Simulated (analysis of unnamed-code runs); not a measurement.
# Levels of Bi_Se in a monolayer of Bi₂TeSe₂

Bi on a Se site (Bi_Se) in a single layer of Bi₂TeSe₂, cut from the R3̄m crystal, in a cell of 45 atoms before the defect (PBE). Dots mark filled levels, one electron each.

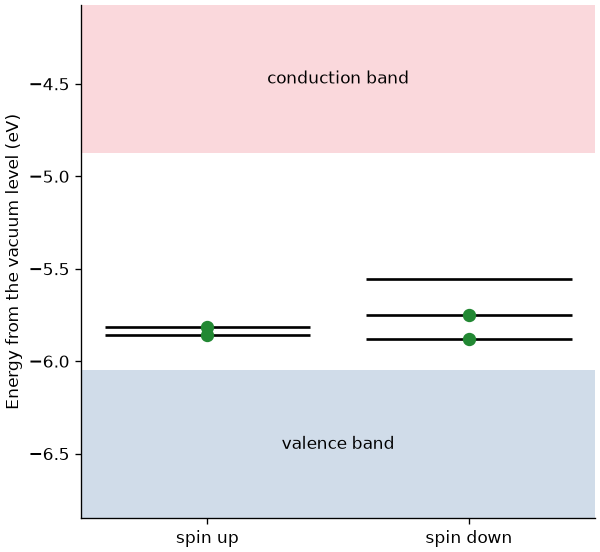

The host's gap runs from 6.05 to 4.87 eV below the vacuum, so it is 1.18 eV wide. Gaps by PBE fall short of measured ones as a rule, and spin–orbit coupling, left out here, shifts the band edges too. More than 0.15 eV from its edges the defect has four filled levels, 0.17 eV (spin down), 0.19 eV (spin up), 0.23 eV (spin up) and 0.30 eV (spin down) above the valence edge, and one empty one, 0.49 eV (spin down) above the valence edge. With a total moment of 1 μB the two spins have different levels. Only a total moment of 1 μB was run, so a state with another moment may lie lower. Two more levels (two filled) lie closer to the band edges and are left out, since in such a cell they can't be told from the host's. The layer was cut from the bulk crystal; whether it can stand alone isn't tested. These are one-particle levels of the neutral defect at the zone centre; they show where charge could go, not at which Fermi level the charge changes.

Unless a measurement is named, the values are calculated.

Wall times in the study that this comes from, which may hold more runs than are used here (cutoff 420 eV), all on 4 threads of Arm Neoverse V1, shared host:

| run | level | formula | atoms | k-mesh | wall time |
| --- | --- | --- | --- | --- | --- |
| cell relaxation | PBE | Bi2TeSe2 | 5 | 9×9×1 | 32 s |
| SCF | PBE | Bi2TeSe2 | 45 | 1×1×1 | 26 s |
| relaxation of atoms | PBE | Bi2TeSe2 | 45 | 1×1×1 | 1.9 min |
| SCF and bands | PBE | Bi2TeSe2 | 5 | 3×3×1 | 14 s |
| relaxation of atoms | PBE, spin-polarised | Bi19Te9Se17 | 45 | 1×1×1 | 10 min |
| SCF | PBE, spin-polarised | Bi19Te9Se17 | 45 | 1×1×1 | 6.1 min |
